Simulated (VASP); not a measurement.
# H2O on the (1 1 1) face of CdS, part 6 of 6

Aim: how strongly H2O binds to the (1 1 1) face of CdS, and how it shifts the vacuum level. The molecule starts over a hollow site, flat. The start is a cell from a database of measured crystal structures.

VASP 6.6.1, plane waves and PAW; the level of theory is named at each step.

So far. Step 7 (Potential and states with the molecule): The vacuum level lies 4.50 eV above the highest filled level at the upper face; the two faces differ by 1.91 eV, the step that the slab's dipole of -0.620 e·Å makes.

The database entry behind the starting cell differs from later determinations by our own check (0.1 to 0.3 % short, probably kX units), so it need not match the best structure at ambient conditions.

### 9. Slab, other settings: NBANDS = 78

This step: PBE; plane waves and PAW (S, Cd, O, H) (VASP 6.6.1).

The run is repeated with some settings moved, to see what they change.

File INCAR:

```
SYSTEM = Cd8H2S8O
PREC = Normal
ENCUT = 400
EDIFF = 1E-06
NELM = 120
ISMEAR = 0
SIGMA = 0.05
LREAL = Auto
ALGO = Fast
GGA = PE
NBANDS = 78
LORBIT = 11
LWAVE = .FALSE.
LCHARG = .FALSE.
NCORE = 4
IDIPOL = 3
LDIPOL = .TRUE.
DIPOL = 0.5 0.5 0.491
LVHAR = .TRUE.
LVACPOTAV = .TRUE.
```

File POSCAR:

```
Cd8H2S8O
1.0
    8.2307229330      0.0000000000      0.0000000000
   -4.1153614665      7.1280151515      0.0000000000
    0.0000000000      0.0000000000     22.2002232084
S Cd O H
8 8 1 2
Selective dynamics
Direct
    0.5000000000      0.0000000000      0.3680143200  F F F
    0.5000000000      0.5000000000      0.3680143200  F F F
    0.0000000000      0.0000000000      0.3680143200  F F F
    0.0000000000      0.5000000000      0.3680143200  F F F
    0.6740575910      0.8667876956      0.5258290000  T T T
    0.6611454062      0.3640320612      0.5625530595  T T T
    0.1886691420      0.8670119667      0.5277949104  T T T
    0.1676843992      0.3322218728      0.5585818815  T T T
    0.1666666700      0.8333333300      0.4058537900  F F F
    0.1666666700      0.3333333300      0.4058537900  F F F
    0.6666666700      0.8333333300      0.4058537900  F F F
    0.6666666700      0.3333333300      0.4058537900  F F F
    0.3328205235      0.6700538511      0.5395914276  T T T
    0.3613302673      0.2181896277      0.5008799304  T T T
    0.8526535888      0.7114966053      0.5568925003  T T T
    0.8398168426      0.2195571298      0.5241201836  T T T
    0.9823505518      0.9255309131      0.6511612827  T T T
    0.0033771524      0.0458222020      0.6353458435  T T T
    0.1088870153      0.9428886263      0.6518644722  T T T
```

File KPOINTS:

```
Automatic mesh
0
Gamma
2 2 1
0 0 0
```

The projector-augmented-wave data sets are S, Cd, O and H (PBE family, release 64).

Run with:

```sh
$ mpirun -np 4 vasp_std
```

Output:

```text
[... set-up lines as in an earlier step ...]
 entering main loop
       N       E                     dE             d eps       ncg     rms          rms(c)
DAV:   1     0.123716709731E+04    0.12372E+04   -0.52456E+04   640   0.123E+03
DAV:   2     0.100010773304E+03   -0.11372E+04   -0.11328E+04   776   0.331E+02
DAV:   3    -0.600359754993E+02   -0.16005E+03   -0.15977E+03   694   0.120E+02
DAV:   4    -0.667545536707E+02   -0.67186E+01   -0.67022E+01   670   0.248E+01
DAV:   5    -0.670188557489E+02   -0.26430E+00   -0.26414E+00   772   0.442E+00    0.226E+01
RMM:   6    -0.592386695058E+02    0.77802E+01   -0.26222E+01   629   0.135E+01    0.182E+01
RMM:   7    -0.594284447355E+02   -0.18978E+00   -0.13220E+01   652   0.730E+00    0.775E+00
RMM:   8    -0.593054303093E+02    0.12301E+00   -0.12165E+00   652   0.305E+00    0.395E+00
RMM:   9    -0.593469093846E+02   -0.41479E-01   -0.71116E-01   662   0.231E+00    0.151E+00
RMM:  10    -0.593407820065E+02    0.61274E-02   -0.23837E-01   710   0.121E+00    0.474E-01
RMM:  11    -0.593456338838E+02   -0.48519E-02   -0.48718E-02   773   0.447E-01    0.364E-01
RMM:  12    -0.593459302631E+02   -0.29638E-03   -0.14890E-02   671   0.270E-01    0.147E-01
RMM:  13    -0.593468777074E+02   -0.94744E-03   -0.23708E-03   745   0.117E-01    0.107E-01
RMM:  14    -0.593472245508E+02   -0.34684E-03   -0.70304E-04   715   0.618E-02    0.633E-02
RMM:  15    -0.593477686694E+02   -0.54412E-03   -0.25191E-04   732   0.360E-02    0.357E-02
RMM:  16    -0.593481626799E+02   -0.39401E-03   -0.98900E-05   720   0.221E-02    0.174E-02
RMM:  17    -0.593483854502E+02   -0.22277E-03   -0.25833E-05   564   0.115E-02    0.663E-03
RMM:  18    -0.593485422351E+02   -0.15678E-03   -0.17345E-05   528   0.758E-03    0.393E-03
RMM:  19    -0.593486576432E+02   -0.11541E-03   -0.96748E-06   497   0.556E-03    0.360E-03
RMM:  20    -0.593487220805E+02   -0.64437E-04   -0.43819E-06   422   0.404E-03    0.212E-03
RMM:  21    -0.593487483225E+02   -0.26242E-04   -0.24545E-06   381   0.289E-03    0.117E-03
RMM:  22    -0.593487605986E+02   -0.12276E-04   -0.83678E-07   253   0.194E-03    0.814E-04
RMM:  23    -0.593487673431E+02   -0.67445E-05   -0.24248E-07   170   0.132E-03    0.496E-04
RMM:  24    -0.593487741311E+02   -0.67879E-05   -0.35133E-07   253   0.147E-03    0.799E-04
RMM:  25    -0.593487760234E+02   -0.18924E-05   -0.80966E-08    91   0.937E-04    0.320E-04
RMM:  26    -0.593487774228E+02   -0.13994E-05   -0.91126E-08   176   0.106E-03    0.233E-04
RMM:  27    -0.593487774901E+02   -0.67283E-07   -0.11627E-08    41   0.721E-04
 [... a notice as in an earlier step ...]

   1 F= -.59348777E+02 E0= -.59348777E+02  d E =-.855181E-12
```

It took 1.8 min on 4 MPI ranks of AMD EPYC 7R43, shared host; peak memory 0.87 GiB; 6.8 min of CPU time.

From OUTCAR (step 9):

```text
   k-points           NKPTS =      4   k-points in BZ     NKDIM =      4   number of bands    NBANDS=     78

   NELECT =     152.0000    total number of electrons

 dipolmoment           0.000000      0.000000     -0.619552 electrons x Angstroem

 E-fermi :  -2.8703

 k-point     1 :       0.0000    0.0000    0.0000
  band No.  band energies     occupation
    ...
     72      -4.0553      2.00000
     73      -3.8901      2.00000
     74      -3.8795      2.00000
     75      -3.1345      2.00000
     76      -3.1093      2.00000
     77      -2.5006      0.00000
     78      -1.6256      0.00000

  Total        4.4522443      0.4074208     -3.9354920     -0.4661786      0.0435462      0.0978229
  in kB        5.4767843      0.5011755     -4.8411181     -0.5734545      0.0535670      0.1203337
  external PRESSURE =       0.3789472 kB  Pullay stress =       0.0000000 kB

 POSITION                                       TOTAL-FORCE (eV/Angst)
 -----------------------------------------------------------------------------------
      4.11536      0.00000      8.17000        -0.048010      0.237752      0.480878
      2.05768      3.56401      8.17000        -0.013096     -0.246672      0.743414
      0.00000      0.00000      8.17000         0.048029      0.210833      0.480586
     -2.05768      3.56401      8.17000         0.004631     -0.221196      0.714500
      1.98084      6.17848     11.67352         0.025816      0.003937     -0.014921
      3.94358      2.59483     12.48880         0.015907      0.025300      0.013095
     -2.01518      6.18007     11.71716        -0.013117      0.031725     -0.008151
      0.01295      2.36808     12.40064        -0.017272      0.021022     -0.013067
     -2.05768      5.94001      9.01004        -0.072046     -0.072596     -0.416073
      0.00000      2.37601      9.01004        -0.257647     -0.120273     -0.806208
      2.05768      5.94001      9.01004         0.082177      0.125014     -0.370829
      4.11536      2.37601      9.01004         0.244301      0.006872     -0.792444
     -0.01816      4.77615     11.97905        -0.004654      0.040406      0.020358
      2.07608      1.55526     11.11965         0.003469     -0.003009      0.012924
      4.08989      5.07156     12.36314         0.014457      0.008391      0.004621
      6.00874      1.56501     11.63559        -0.017301      0.024154     -0.007191
      4.27656      6.59720     14.45593         0.049791     -0.101956     -0.008853
     -0.16078      0.32662     14.10482        -0.033099      0.057911     -0.033347
     -2.98411      6.72092     14.47154        -0.012337     -0.027615      0.000707
 -----------------------------------------------------------------------------------
    total drift:                               -0.003065      0.004728      0.088266

  FREE ENERGIE OF THE ION-ELECTRON SYSTEM (eV)
  ---------------------------------------------------
  free  energy   TOTEN  =       -59.3487774901 eV

  energy  without entropy=      -59.3487774901  energy(sigma->0) =      -59.34877749

[... 9 parts as in an earlier step ...]

[... 6 further parts left out ...]
```

This step gave:

* electronic cycles: 27

Force by atom:

| atom | x (eV/Å) | y (eV/Å) | z (eV/Å) | size |
| --- | --- | --- | --- | --- |
| S1 | -0.048 | 0.238 | 0.481 | 0.539 |
| S2 | -0.013 | -0.247 | 0.743 | 0.783 |
| S3 | 0.048 | 0.211 | 0.481 | 0.527 |
| S4 | 0.005 | -0.221 | 0.715 | 0.748 |
| S5 | 0.026 | 0.004 | -0.015 | 0.030 |
| S6 | 0.016 | 0.025 | 0.013 | 0.033 |
| S7 | -0.013 | 0.032 | -0.008 | 0.035 |
| S8 | -0.017 | 0.021 | -0.013 | 0.030 |
| Cd9 | -0.072 | -0.073 | -0.416 | 0.428 |
| Cd10 | -0.258 | -0.120 | -0.806 | 0.855 |
| Cd11 | 0.082 | 0.125 | -0.371 | 0.400 |
| Cd12 | 0.244 | 0.007 | -0.792 | 0.829 |
| Cd13 | -0.005 | 0.040 | 0.020 | 0.045 |
| Cd14 | 0.003 | -0.003 | 0.013 | 0.014 |
| Cd15 | 0.014 | 0.008 | 0.005 | 0.017 |
| Cd16 | -0.017 | 0.024 | -0.007 | 0.031 |
| O17 | 0.050 | -0.102 | -0.009 | 0.114 |
| H18 | -0.033 | 0.058 | -0.033 | 0.075 |
| H19 | -0.012 | -0.028 | 0.001 | 0.030 |

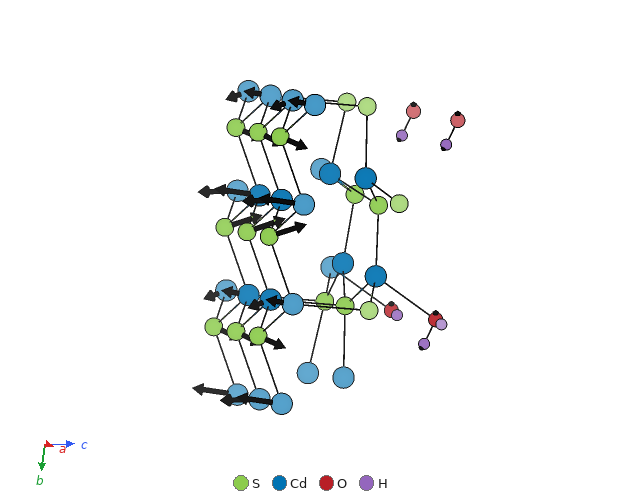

Force as arrows, the longest 0.855 eV/Å. Some periodic images of atoms are drawn too.

Settings moved on purpose: NBANDS = 78.

Side by side:

| quantity | this run | the run it repeats | difference |
| --- | --- | --- | --- |
| energy at zero smearing (eV) | -59.349 | -59.349 | 2.0e-7 |
| free energy (TOTEN) (eV) | -59.349 | -59.349 | 2.0e-7 |
| Fermi energy (eV) | -2.8703 | -2.8696 | -7.0e-4 |
| electronic cycles | 27 | 24 | 3 |

The energy stays within 0.1 meV an atom.

### 10. Summary of results

* adsorption energy: -0.944 eV
* shortest molecule-surface distance: 2.60 Å
* nearest pair: O-Cd
* change of the upper vacuum level against the lower: 1.51 eV

What this shows: H2O binds by 0.94 eV, with O-Cd at 2.60 Å as the closest contact, and the upper vacuum level rises by 1.51 eV. At the end the adsorbate's closest contact with the slab is O-Cd at 2.60 Å, 1.54 Å to the side of the slab's atom, and its lowest atom lies 1.62 Å above the highest atom of the slab. The most stretched bond, H-O, goes from 0.97 Å in the free molecule to 0.98 Å, so the molecule stays whole. The closest contact is 1.24 times the sum of the covalent radii, between a bond and a van der Waals contact. All runs with the molecule are without spin. The energy includes any attraction or repulsion between the molecule and its images. The energy holds no zero-point or thermal part and belongs to this coverage, this thin slab and the geometry reached, which no test shows to be a minimum. The cell in the plane was kept as given and was not relaxed here. A relaxation stopped short of its threshold, at a residual force of 0.11 eV/Å, so the energy of that state, where it is used, is an upper bound. One of the two slabs has a clear gap and the other none or next to none, so the change given is that of the upper vacuum level against the lower one. The clean slab kept its symmetry, so a distortion of the slab may have come with the molecule and entered the energy. Slab atoms moved by up to 1.16 Å against the clean slab, which kept its symmetry, so part of the energy may be a reconstruction that the clean slab could make too.

[Lines on the potential files, build, host, timing and source positions are cut from VASP's logs without a mark.]

[Logs are printed without paths, hosts, clocks, repeated set-up lines and the standing remarks that a program may print on its own settings, such as how far it seeks lower states.]

[Hosts, paths, dates, database ids (printed as entryN), source tags and the programs' standing remarks are cut or masked in the printed files.]

[Runs that stopped without an error message from VASP are left out.]

[In band tables of VASP the shares of atoms and orbitals are scaled to a sum of 1 inside the atoms' spheres.]
